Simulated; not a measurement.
# Relaxation around Lu on the Li site in LiCl

Lu on the Li site in LiCl, a crystal with space group Fm3̄m: neutral, in a supercell of 32 atoms whose total spin moment was set to 2 μB. The atoms were relaxed with LDA.

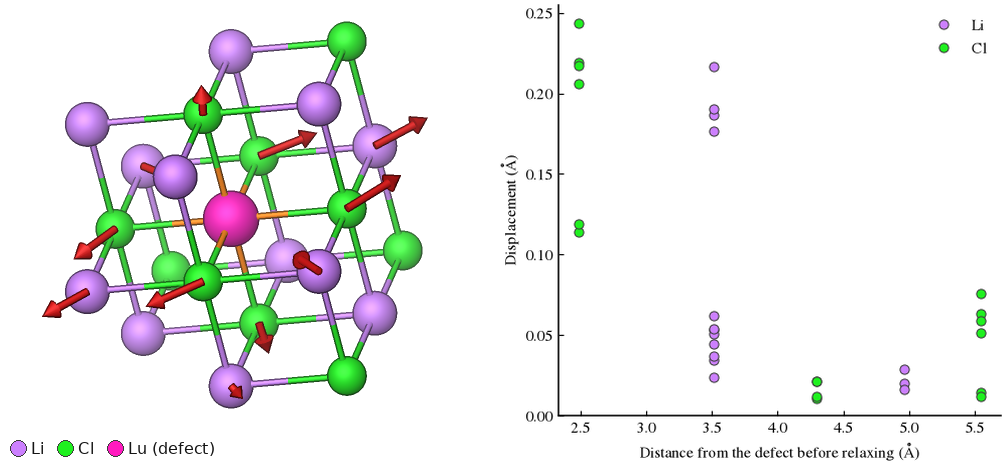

Left: the surroundings of the defect before relaxing, with arrows 6 times as long as the displacements. Right: how far each other atom moves.

The nearest neighbours of the Lu atom are six Cl. Their distance from it grows from 2.48 to 2.61 Å on average. The largest displacement of another atom is 0.24 Å; beyond 4.3 Å, half the shortest distance between a defect and its periodic image, no atom moves by more than 0.08 Å.

Measured cost: 5.3 s on 4 threads of AMD EPYC 9R45 (Zen 5), shared host (relaxation of atoms, LDA, spin-polarised, Li15LuCl16, 32 atoms, k-mesh 1×1×1, cutoff 420 eV).
